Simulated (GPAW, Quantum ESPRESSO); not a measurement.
# X-ray absorption near the L₃ edge of Ru: what the core hole does

Ruthenium (Ru) in the hexagonal space group P6₃/mmc, with a = 2.706 Å and c = 4.282 Å. The absorbing Ru atom has 12 Ru at 2.65 to 2.71 Å as nearest neighbours. The Ru L₃ edge was computed with PBE in GPAW, from dipole transitions into the empty bands. Each line is drawn as a Gaussian of 2 eV full width that widens to 3.5 eV at 25 eV.

Both curves are for the same site and scaled to the same mean over the first 20 eV, so a change of the whole doesn't show. Each counts energy from its own Fermi level.

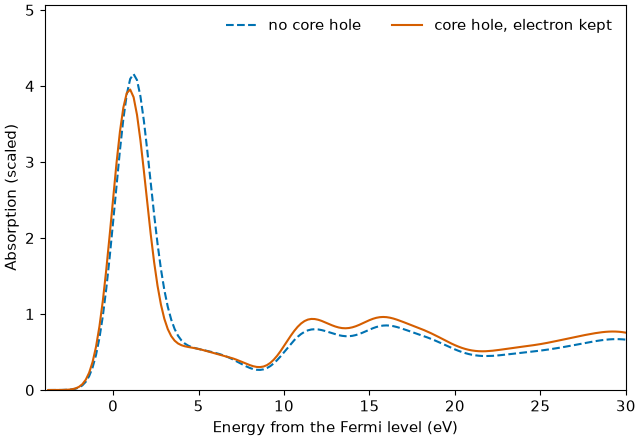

Point by point the curves differ by up to 17 % of the greatest height. In a metal the hole can pull levels below the Fermi level, where they fill and no longer absorb. A strong maximum moves from 1.2 to 1.0 eV. Only the L₃ part is shown: the L₂ edge isn't added. With holes 6.3 Å apart the shape may not be converged with the size of the cell.

Measured cost of the runs behind these results (PBE, Ru), all on 4 MPI ranks of Arm Neoverse V2, shared host:

| program | run | atoms | k-mesh | cutoff | spectrum's k-mesh | empty bands | core hole | wall time |
| --- | --- | --- | --- | --- | --- | --- | --- | --- |
| Quantum ESPRESSO's pw.x | SCF | 2 | 11×11×6 | 54 Ry | – | – | – | 6.6 s |
| GPAW | core-level spectrum | 2 | 14×14×8 | 500 eV | 9×9×5 | 30 | – | – |
| GPAW | core-level spectrum | 16 | 3×3×3 | 500 eV | 4×4×4 | 212 | XCH | – |

[This study's Quantum ESPRESSO runs used version 7.5.]
